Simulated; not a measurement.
# Charge state −1 of F_Br in CsBr (Pm-3m)

One charge state (−1) of a substitutional impurity in CsBr (Pm-3m), run in a cell of 54 host atoms with 1 Br taken out and 1 F put in.

Program: an electronic-structure code. Level of theory: plane-wave PAW DFT, PBEsol and r2SCAN; relaxation and single points of a defect supercell at fixed charge in a uniform background. Results are calculated unless marked as measured.

## Step 1: Starting point

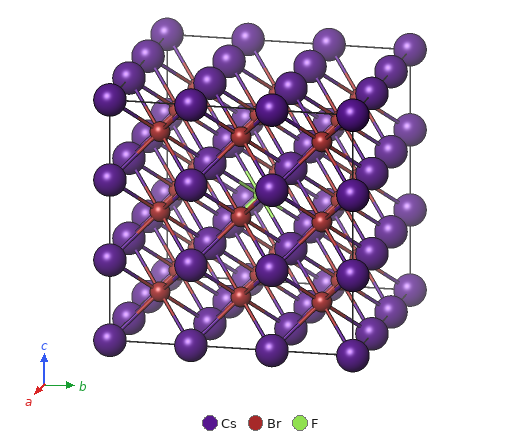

The cell as given, slightly off an axis (caesium purple, bromine red, fluorine green). F lies hidden behind other atoms in this view. Some periodic images of atoms are drawn too.

The cell holds 54 atoms: 27 Cs, 26 Br and 1 F. Cell: a = 12.728 Å, b = 12.728 Å, c = 12.728 Å, α = 90.0°, β = 90.0°, γ = 90.0°. It derives from CsBr (space group Pm-3m). Nearest the centre at fractional (0.500, 0.500, 0.500): F28 at 0.00 Å, Cs53 at 3.67 Å, Cs35 at 3.67 Å, Cs51 at 3.67 Å, Cs47 at 3.67 Å, Cs29 at 3.67 Å, Cs33 at 3.67 Å, Cs45 at 3.67 Å. The cell carries charge −1.

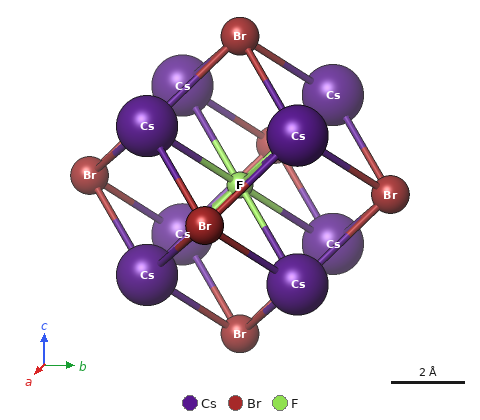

The atoms within 5 Å of the centre.

Coordinates:

```xyz
54
Lattice="12.7279 0.0000 0.0000 0.0000 12.7279 0.0000 0.0000 0.0000 12.7279" Properties=species:S:1:pos:R:3 pbc="T T T"
Cs    0.0000    0.0000    0.0000
Br    2.1213    2.1213    2.1213
Cs    0.0000    0.0000    4.2426
Br    2.1213    2.1213    6.3640
Cs    0.0000    0.0000    8.4853
Br    2.1213    2.1213   10.6066
Cs    0.0000    4.2426    0.0000
Br    2.1213    6.3640    2.1213
Cs    0.0000    4.2426    4.2426
Br    2.1213    6.3640    6.3640
Cs    0.0000    4.2426    8.4853
Br    2.1213    6.3640   10.6066
Cs    0.0000    8.4853    0.0000
Br    2.1213   10.6066    2.1213
Cs    0.0000    8.4853    4.2426
Br    2.1213   10.6066    6.3640
Cs    0.0000    8.4853    8.4853
Br    2.1213   10.6066   10.6066
Cs    4.2426    0.0000    0.0000
Br    6.3640    2.1213    2.1213
Cs    4.2426    0.0000    4.2426
Br    6.3640    2.1213    6.3640
Cs    4.2426    0.0000    8.4853
Br    6.3640    2.1213   10.6066
Cs    4.2426    4.2426    0.0000
Br    6.3640    6.3640    2.1213
Cs    4.2426    4.2426    4.2426
F     6.3640    6.3640    6.3640
Cs    4.2426    4.2426    8.4853
Br    6.3640    6.3640   10.6066
Cs    4.2426    8.4853    0.0000
Br    6.3640   10.6066    2.1213
Cs    4.2426    8.4853    4.2426
Br    6.3640   10.6066    6.3640
Cs    4.2426    8.4853    8.4853
Br    6.3640   10.6066   10.6066
Cs    8.4853    0.0000    0.0000
Br   10.6066    2.1213    2.1213
Cs    8.4853    0.0000    4.2426
Br   10.6066    2.1213    6.3640
Cs    8.4853    0.0000    8.4853
Br   10.6066    2.1213   10.6066
Cs    8.4853    4.2426    0.0000
Br   10.6066    6.3640    2.1213
Cs    8.4853    4.2426    4.2426
Br   10.6066    6.3640    6.3640
Cs    8.4853    4.2426    8.4853
Br   10.6066    6.3640   10.6066
Cs    8.4853    8.4853    0.0000
Br   10.6066   10.6066    2.1213
Cs    8.4853    8.4853    4.2426
Br   10.6066   10.6066    6.3640
Cs    8.4853    8.4853    8.4853
Br   10.6066   10.6066   10.6066
```

The host's dielectric constants go in as inputs: 2.98 for the electrons alone, 12.13 with the ions, from a response run on this crystal (DFPT, PBEsol) at that run's own cell.

The cell's shortest repeat is 12.7 Å.

Spin is on, and the cell's moment is fixed at 1 μB.

## Step 2: Relaxation, PBEsol

Random displacements of about 0.05 Å break the site symmetry at the start, so that the relaxation can reach a distorted minimum if there is one. Forces are taken at one point at (¼, ¼, ¼). The cell holds 1 electron more than the neutral one, with a uniform background that keeps it neutral on the whole. The electron count is odd, so at least one spin is unpaired; this run locks the moment at 1 μB.

Contents of qm1_M1.relax/input.yaml:

```yaml
crystal:
  lattice:
    - [4.24264393, 0.0, 0.0]
    - [0.0, 4.24264393, 0.0]
    - [0.0, 0.0, 4.24264393]
  atoms:
    - { symbol: Cs, position: [0.0, 0.0, 0.0] }
    - { symbol: Br, position: [0.5, 0.5, 0.5] }
  supercell: [3, 3, 3]
  defects: [{ substitution: { at: 27, symbol: F } }]
total_charge: -1
basis:
  ecutwfc: 420
  xc_grid: 2
hamiltonian:
  xc: pbesol
  pseudopotentials: { kind: paw, paw: { folder: soft_1 }, xc_functional: pbe }
kpoints:
  mp_grid: { grid: [1, 1, 1], shift: [0.25, 0.25, 0.25] }
magnetization:
  spin_polarized: true
  initial_magnetization: 1
  spin_locking: { lock_magnetization: hard }
scf:
  occupations: { method: fixed }
  max_iter: 100
output:
  forces: true
  charged_corrections: { epsilon: 2.98, static_epsilon: 12.13 }
relax:
  f_tol: 0.02
  max_steps: 80
  random_displacement: { amplitude: 0.05, seed: 8107 }
checkpoint:
  write: "../qm1_M1.relax.run"
  compress: false
  write_wavefunctions: true
  write_every: 100000
```

Started as:

```console
dft run input.yaml --threads 4 --pin off --max-ram 15073MiB --backend cpu --events-out ev --progress --plain --runs-dir out
```

Numbers of over 12 decimals in the logs are rounded to 6 here.

What it wrote:

```text
[... repeated set-up lines and file paths are left out, and long positions are rounded to six places ...]
Engine: dft, aarch64-unknown-linux-gnu
Pseudopotentials: kind: paw
Pseudopotential: Cs, paw, valence charge 9, recommended cutoff 420 eV (normal), soft_1/Cs.paw
Pseudopotential: Br, paw, valence charge 7, recommended cutoff 420 eV (normal), soft_1/Br.paw
Pseudopotential: F, paw, valence charge 7, recommended cutoff 420 eV (normal), soft_1/F.paw
Functional definition: PBEsol
  exchange = pbesol_x
  correlation = pbesol_c
Crystal: 54 atoms, lattice volume = 2061.928 Å³
Basis set: ecut = 420 eV, 40339 PW (Γ), exchange–correlation on 180×180×180 points (8 copies of the dense FFT grid, shifted against one another)
Bands: 271, of which v1, the nominal top of the filled ones, is band 217 counted from 1 (216 counted from 0)
Symmetry: 1 space group operations
k-points: 1
Non-local potential: Cs, projectors of the file, l = 0: 3, l = 1: 2, l = 2: 2, l = 3: 2
Non-local potential: Br, projectors of the file, l = 0: 2, l = 1: 2, l = 2: 2
Non-local potential: F, projectors of the file, l = 0: 2, l = 1: 2, l = 2: 1
PAW form: soft (Blöchl's): semilocal exchange-correlation on the pseudo side does not see the compensation charge
PAW frozen core: Cs, regenerated for the run's functional, and the local potential with it (the file was generated under x = pbe(κ = 0.804, μ = 0.219515), c = pbe(β = 0.066725))
PAW frozen core: Br, regenerated for the run's functional, and the local potential with it (the file was generated under x = pbe(κ = 0.804, μ = 0.219515), c = pbe(β = 0.066725))
PAW frozen core: F, regenerated for the run's functional, and the local potential with it (the file was generated under x = pbe(κ = 0.804, μ = 0.219515), c = pbe(β = 0.066725))
PAW one-centre angular grid: Cs, 194 points (default); XC on 64 Gauss nodes
PAW one-centre angular grid: Br, 110 points (default); XC on 64 Gauss nodes
PAW one-centre angular grid: F, 110 points (default); XC on 64 Gauss nodes
Initial density: superposition of atomic densities (chi_scale 0.1, normalization cell, long waves kept (reshape's long-wave potential 0.23 eV rms))
Starting moments: Σ|m| = 1 μB on 54 of 54 sites
Initial wavefunctions: pseudopotential atomic-orbital guess
Functional: x = pbesol(κ = 0.804, μ = 0.123457), c = pbesol(β = 0.046)
SCF iter   1: F=—  HF=-222905.084943 eV  |F-HF|=—  |Δ(HF+E_count)|=         —  Δρ=5.38e-2 (↑5.38e-2 ↓5.34e-2)  dr2=4.50e2  dr2_m=5.02e-3  M=1.000 μB ∫|m|=1.013 μB  β_m=0.30  ethr=3.10e-3  ⟨swp⟩=17.0  Hψ=4176  notcnv=0  defer=100
preconditioner: auto → Resta (q_TF=auto, 2.103 Å⁻¹)  ε∞=3.3  [insulator: Δε(μ)=0.083 eV  Ē_g=9.823 eV  n_scr=340 (ndim 8)  ℏωp=14.8 eV  f_vac=0.001  ε∞_Penn≈3.3]
spin=Collinear: Resta preconditioning applied to the charge; magnetization (m = ρ↑ − ρ↓) channel mixes plain (no charge-response kernel on spin).
SCF iter   2: F=—  HF=-222868.646686 eV  |F-HF|=—  |Δ(HF+E_count)|=    3.64e1  Δρ=2.30e-2 (↑2.30e-2 ↓2.28e-2)  dr2=4.13e1  dr2_m=1.31e-2  M=1.000 μB ∫|m|=1.012 μB  β_m=0.27  ethr=3.10e-3  ⟨swp⟩=7.5  Hψ=3576  notcnv=0  defer=104
SCF iter   3: F=—  HF=-222860.023274 eV  |F-HF|=—  |Δ(HF+E_count)|=    8.62e0  Δρ=1.23e-2 (↑1.22e-2 ↓1.23e-2)  dr2=1.57e1  dr2_m=3.67e-3  M=1.000 μB ∫|m|=1.005 μB  β_m=0.62  ethr=3.10e-3  ⟨swp⟩=4.0  Hψ=1210  notcnv=0  defer=101
SCF iter   4: F=—  HF=-222855.491872 eV  |F-HF|=—  |Δ(HF+E_count)|=    4.53e0  Δρ=4.63e-3 (↑4.63e-3 ↓4.30e-3)  dr2=1.35e0  dr2_m=1.89e-3  M=1.000 μB ∫|m|=1.047 μB  β_m=0.81  ethr=3.10e-3  ⟨swp⟩=7.0  Hψ=1025  notcnv=0  defer=106
SCF iter   5: F=—  HF=-222855.315633 eV  |F-HF|=—  |Δ(HF+E_count)|=   1.76e-1  Δρ=2.03e-3 (↑2.03e-3 ↓1.91e-3)  dr2=3.12e-1  dr2_m=1.92e-4  M=1.000 μB ∫|m|=1.042 μB  β_m=0.74  ethr=3.12e-4  ⟨swp⟩=5.0  Hψ=982  notcnv=0  defer=105
SCF iter   6: F=—  HF=-222855.252605 eV  |F-HF|=—  |Δ(HF+E_count)|=   6.30e-2  Δρ=3.28e-4 (↑3.28e-4 ↓2.51e-4)  dr2=1.67e-2  dr2_m=1.13e-4  M=1.000 μB ∫|m|=1.041 μB  β_m=0.85  ethr=7.21e-5  ⟨swp⟩=4.5  Hψ=979  notcnv=0  defer=105
SCF iter   7: F=—  HF=-222855.254387 eV  |F-HF|=—  |Δ(HF+E_count)|=   1.78e-3  Δρ=9.96e-5 (↑9.48e-5 ↓9.96e-5)  dr2=6.76e-3  dr2_m=1.50e-5  M=1.000 μB ∫|m|=1.040 μB  β_m=0.93  ethr=3.86e-6  ⟨swp⟩=4.5  Hψ=841  notcnv=0  defer=105
SCF iter   8: F=—  HF=-222855.253327 eV  |F-HF|=—  |Δ(HF+E_count)|=   1.06e-3  Δρ=7.18e-5 (↑7.18e-5 ↓7.17e-5)  dr2=2.33e-3  dr2_m=2.34e-7  M=1.000 μB ∫|m|=1.039 μB  β_m=0.96  ethr=1.56e-6  ⟨swp⟩=4.0  Hψ=930  notcnv=0  defer=105
SCF iter   9: F=—  HF=-222855.252908 eV  |F-HF|=—  |Δ(HF+E_count)|=   4.19e-4  Δρ=6.81e-5 (↑6.81e-5 ↓6.55e-5)  dr2=1.07e-3  dr2_m=9.40e-8  M=1.000 μB ∫|m|=1.039 μB  β_m=0.98  ethr=5.38e-7  ⟨swp⟩=2.5  Hψ=456  notcnv=0  defer=105
SCF iter  10: F=—  HF=-222855.252578 eV  |F-HF|=—  |Δ(HF+E_count)|=   3.30e-4  Δρ=1.31e-5 (↑1.31e-5 ↓1.09e-5)  dr2=1.74e-5  dr2_m=4.87e-8  M=1.000 μB ∫|m|=1.038 μB  β_m=0.98  ethr=2.47e-7  ⟨swp⟩=3.5  Hψ=835  notcnv=0  defer=105
SCF iter  11: F=-222855.252576 eV  HF=-222855.252576 eV  |F-HF|=2.39e-7  |Δ(HF+E_count)|=   1.77e-6  Δρ=2.87e-6 (↑2.87e-6 ↓2.02e-6)  dr2=6.31e-7  dr2_m=5.39e-9  M=1.000 μB ∫|m|=1.039 μB  ethr=2.31e-9  ⟨swp⟩=7.5  Hψ=1379  notcnv=0
SCF 1 converged in 11 iterations: F = -222855.252576 eV  dr2 = 6.31e-7
  greatest PAW one-centre occupation: 0.928 electrons in one spin orbital (limit 2), on the Cs atom at site 52 (counted from 0), in its partial waves of l = 0
relax step   1: F+E_penalty+E_count = -222855.25257581 eV  Δ(F+E_penalty+E_count) = +0.000e0 eV  max|allowed force component| = 1.873e-1 eV/Å  Δτ_max = 0.0000 Å  (11 SCF iters, dr2 threshold 1.00e-5 eV, accepted)
[... the SCF cycles and remarks between the steps are left out from here to the last step ...]
relax step   2: F+E_penalty+E_count = -222855.38659091 eV  Δ(F+E_penalty+E_count) = -1.340e-1 eV  max|allowed force component| = 8.502e-2 eV/Å  Δτ_max = 0.0914 Å  (7 SCF iters, dr2 threshold 2.19e-6 eV, accepted)
relax step   3: F+E_penalty+E_count = -222855.43890545 eV  Δ(F+E_penalty+E_count) = -5.231e-2 eV  max|allowed force component| = 3.876e-2 eV/Å  Δτ_max = 0.0784 Å  (7 SCF iters, dr2 threshold 4.52e-7 eV, accepted)
relax step   4: F+E_penalty+E_count = -222855.45357401 eV  Δ(F+E_penalty+E_count) = -1.467e-2 eV  max|allowed force component| = 8.646e-2 eV/Å  Δτ_max = 0.1116 Å  (7 SCF iters, accepted)
relax step   5: F+E_penalty+E_count = -222855.47522862 eV  Δ(F+E_penalty+E_count) = -2.165e-2 eV  max|allowed force component| = 1.101e-1 eV/Å  Δτ_max = 0.1347 Å  (7 SCF iters, dr2 threshold 1.55e-6 eV, accepted)
[...]
relax step  13: F+E_penalty+E_count = -222855.70419660 eV  Δ(F+E_penalty+E_count) = -3.094e-2 eV  max|allowed force component| = 3.755e-2 eV/Å  Δτ_max = 0.2000 Å  (6 SCF iters, dr2 threshold 1.21e-5 eV, accepted)
relax step  14: F+E_penalty+E_count = -222855.73014356 eV  Δ(F+E_penalty+E_count) = -2.595e-2 eV  max|allowed force component| = 7.338e-2 eV/Å  Δτ_max = 0.1962 Å  (8 SCF iters, accepted)
relax step  15: F+E_penalty+E_count = -222855.74294056 eV  Δ(F+E_penalty+E_count) = -1.280e-2 eV  max|allowed force component| = 4.757e-2 eV/Å  Δτ_max = 0.1947 Å  (7 SCF iters, dr2 threshold 6.26e-7 eV, accepted)
relax step  16: F+E_penalty+E_count = -222855.74928101 eV  Δ(F+E_penalty+E_count) = -6.340e-3 eV  max|allowed force component| = 6.384e-3 eV/Å  Δτ_max = 0.0604 Å  (7 SCF iters, dr2 threshold 9.51e-7 eV, accepted)
relax step  17: F+E_penalty+E_count = -222855.74928102 eV  Δ(F+E_penalty+E_count) = -8.236e-9 eV  max|allowed force component| = 6.388e-3 eV/Å  Δτ_max = 0.0000 Å  (2 SCF iters, accepted)
SCF iter   1: F=—  HF=-222855.753985 eV  |F-HF|=—  |Δ(HF+E_count)|=         —  Δρ=3.94e-4 (↑3.94e-4 ↓3.91e-4)  dr2=9.41e-3  dr2_m=7.36e-6  M=1.000 μB ∫|m|=1.032 μB  β_m=0.30  ethr=1.16e-5  ⟨swp⟩=5.0  Hψ=1196  notcnv=0  defer=105
SCF iter   2: F=—  HF=-222855.751649 eV  |F-HF|=—  |Δ(HF+E_count)|=   2.34e-3  Δρ=2.54e-4 (↑2.54e-4 ↓2.52e-4)  dr2=4.00e-3  dr2_m=3.42e-6  M=1.000 μB ∫|m|=1.032 μB  β_m=0.57  ethr=2.17e-6  ⟨swp⟩=2.0  Hψ=958  notcnv=0  defer=102
SCF iter   3: F=—  HF=-222855.749949 eV  |F-HF|=—  |Δ(HF+E_count)|=   1.70e-3  Δρ=3.33e-5 (↑3.33e-5 ↓3.20e-5)  dr2=3.46e-5  dr2_m=1.77e-7  M=1.000 μB ∫|m|=1.031 μB  β_m=0.69  ethr=9.24e-7  ⟨swp⟩=2.0  Hψ=851  notcnv=0  defer=95
SCF iter   4: F=—  HF=-222855.749501 eV  |F-HF|=—  |Δ(HF+E_count)|=   4.47e-4  Δρ=1.77e-5 (↑1.76e-5 ↓1.77e-5)  dr2=1.61e-5  dr2_m=1.47e-8  M=1.000 μB ∫|m|=1.032 μB  β_m=0.61  ethr=8.00e-9  ⟨swp⟩=2.5  Hψ=861  notcnv=0  defer=93
SCF iter   5: F=—  HF=-222855.749498 eV  |F-HF|=—  |Δ(HF+E_count)|=   3.02e-6  Δρ=3.13e-6 (↑3.13e-6 ↓3.13e-6)  dr2=7.94e-7  dr2_m=2.92e-9  M=1.000 μB ∫|m|=1.032 μB  β_m=0.70  ethr=3.71e-9  ⟨swp⟩=2.0  Hψ=850  notcnv=0  defer=93
iter 6 did not close the SCF: its close was put off for a magnetic moment that had not settled (scf_convergence_deferred on its scf_iter line)
SCF iter   6: F=-222855.749499 eV  HF=-222855.749498 eV  |F-HF|=4.79e-8  |Δ(HF+E_count)|=   1.04e-7  Δρ=1.06e-6 (↑1.03e-6 ↓1.06e-6)  dr2=9.13e-8  dr2_m=5.85e-10  M=1.000 μB ∫|m|=1.032 μB  β_m=0.85  ethr=2.31e-11  ⟨swp⟩=5.0  Hψ=1677  notcnv=0
SCF iter   7: F=-222855.749499 eV  HF=-222855.749499 eV  |F-HF|=1.08e-9  |Δ(HF+E_count)|=   6.12e-8  Δρ=1.84e-7 (↑1.84e-7 ↓1.71e-7)  dr2=5.63e-9  dr2_m=3.57e-11  M=1.000 μB ∫|m|=1.032 μB  ethr=2.11e-11  ⟨swp⟩=1.0  Hψ=1383  notcnv=0
SCF 18 converged in 7 iterations: F = -222855.749499 eV  dr2 = 5.63e-9
relax step  18: F+E_penalty+E_count = -222855.74949855 eV  Δ(F+E_penalty+E_count) = -2.175e-4 eV  max|allowed force component| = 8.175e-3 eV/Å  Δτ_max = 0.0207 Å  (7 SCF iters, accepted)
NSCF: frozen V_eff on 1 k-points
the band table was solved once a step of the walk had ended and its energy, with any forces and stress, was formed, with the checks that follow a solve (2715 applications of the Hamiltonian). They found nothing against the state; [...]
SCF converged after 7 iterations
Stability checked in part: among states of this total moment the steps that led to this state did not find it unstable. No probe was made; neither looks for a lower state of another moment (fixed_total_moment; see scf.lower_state_search)
Magnetization: 1.0000 μB (217.0000 up, 216.0000 down)
Absolute magnetization: 1.0325 μB (∫|ρ↑−ρ↓|, with the PAW one-centre terms)
Spin contamination: 0.0008 ħ² per cell (⟨S²⟩ above its minimum at these occupations)
Per-site moments (μB) at R_I (Å): [(0.00410124, 1.506393), (0.00192112, 1.506581), (0.00226212, 1.513916), [... 51 left out ...]
Free energy (F): -222855.749499 eV
Harris-Foulkes:  -222855.749499 eV  (|F-HF|=1.08e-9)
Internal energy: -222855.749499 eV  (E = F + TS)
E sigma→0 (E₀):  -222855.749499 eV
Fermi energy:    7.797065 (↑ 7.797065, ↓ 3.503583) eV
--- Per-component energies (eV) ---
  E_band       = -1505.760960
  E_kinetic    = 7552.185671
  E_local      = -11039.019776  (includes V_loc(G=0)·N_el)
  E_nonlocal   = 2080.478636
  E_hartree    = 3515.567215
  E_xc         = -9990.184266
  E_vxc        = -6695.953911  (∫ρ·V_xc dr)
  E_paw        = -193575.075248  (= ΣΔE_a)
  E_vpaw       = -434.587150  (= ΣTr[D̂ρ^β])
  E_aug_tail   = 0.000564  (compensation charges beyond the density's cutoff)
  E_ewald      = -21406.036209
  E_core_change = 6.333914  (= ΣΔE_core)
  E_smearing   = -0.000000  (= −TS)
  E_closure    = -0.000000  (closes the sum)
  E_deformation_potential = -11.696541  (in the stress; not in F)
  Σ components = -222855.749499   (vs F -222855.749499, Δ=0.00e0)
--- Forces (eV/Å), atoms counted from 1 ---
  atom   1  Cs    -0.00182333    -0.00169595     0.00074342
  atom   2  Br    -0.00152011    -0.00149770    -0.00121092
  [... 24 atoms left out ...]
  atom  27  Cs     0.00413642    -0.00144500     0.00051783
  atom  28  F      0.00246106     0.00376687     0.00542392
  atom  29  Cs     0.00205787     0.00105442    -0.00023522
  [... 3 atoms left out ...]
  atom  33  Cs     0.00817561    -0.00181958     0.00037791
  atom  34  Br    -0.00004262     0.00046116     0.00063709
  atom  35  Cs     0.00175676     0.00020553     0.00056091
  [... 9 atoms left out ...]
  atom  45  Cs    -0.00543038    -0.00086220    -0.00012212
  [... 1 atom left out ...]
  atom  47  Cs    -0.00115324     0.00118340    -0.00017104
  [... 3 atoms left out ...]
  atom  51  Cs    -0.00608253     0.00140991    -0.00162628
  [... 1 atom left out ...]
  atom  53  Cs    -0.00197225    -0.00082318     0.00036718
  [... 1 atom left out ...]
  max |Σ_I F_I| component: 2.89e-5 eV/Å
--- Charged-cell corrections in eV (Makov–Payne, q = -1.000 e, ε = 12.130) ---
  F (periodic)     = -222855.749499  (uncorrected; the corrections below are reported, never added to it)
  E_corr1          = +0.132315  (monopole, q²α_M/2εL)
  F Makov-Payne    = -222855.617184  (F + E_corr1; no measured alignment; for a localised charge, not one spread in a band: unchecked)
  no potential alignment in this run, which stands beside a crystal: run the host's input off dft write-host-input, and read the two finished runs by dft place-levels (neither reads a slab, a wire or a sheet, whose cell leaves a vacuum)
--- Band table (eV) ---
  k-point 0 ↑: bands = ["-16.5588", "-16.5390", "-16.5334", "-16.5258", [... 263 left out ...] "10.0120", "10.0172", "10.0524", "10.0588"]
  k-point 0 ↓: bands = ["-16.5568", "-16.5374", "-16.5319", "-16.5237", [... 263 left out ...] "10.0390", "10.0402", "10.0835", "10.0843"]
--- Relaxed structure (18 steps of the walk, 18 accepted, 0 SCFs on fresh bases) ---
  F+E_penalty+E_count = -222855.74949855 eV   max|allowed force component| = 8.175e-3 eV/Å
  atoms:
    - { symbol: Cs, position: [-0.000372, 6.683201463623434e-5, 0.005329] }
    - { symbol: Br, position: [0.165838, 0.166369, 0.169828] }
    [... 24 atoms left out ...]
    - { symbol: Cs, position: [0.345058, 0.345900, 0.337076] }
    - { symbol: F, position: [0.497489, 0.498369, 0.384753] }
    - { symbol: Cs, position: [0.331927, 0.332367, 0.671133] }
    [... 3 atoms left out ...]
    - { symbol: Cs, position: [0.345228, 0.653078, 0.337605] }
    - { symbol: Br, position: [0.499248, 0.833824, 0.504451] }
    - { symbol: Cs, position: [0.332006, 0.667459, 0.670782] }
    [... 9 atoms left out ...]
    - { symbol: Cs, position: [0.652417, 0.346307, 0.337818] }
    [... 1 atom left out ...]
    - { symbol: Cs, position: [0.667085, 0.332369, 0.670969] }
    [... 3 atoms left out ...]
    - { symbol: Cs, position: [0.651686, 0.652082, 0.339152] }
    [... 1 atom left out ...]
    - { symbol: Cs, position: [0.668108, 0.668543, 0.672301] }
    [... 1 atom left out ...]
```

It took 17 min on 4 threads of Arm Neoverse V1, shared host; peak memory 5.5 GiB; 67 min of CPU time.

(Continued in part 2 of 2.)

[Logs are printed without paths, hosts, clocks, repeated set-up lines and the standing remarks that a program may print on its own settings, such as how far it seeks lower states.]

[Hosts, paths, dates, database ids (printed as entryN), source tags and the programs' standing remarks are cut or masked in the printed files.]

[A defect's name tells the site on which it was built; relaxed atoms can leave that site.]

[For some hosts the program warned that the k-mesh of the response run may be too coarse for force constants and the static dielectric constant; such warnings are not shown here.]
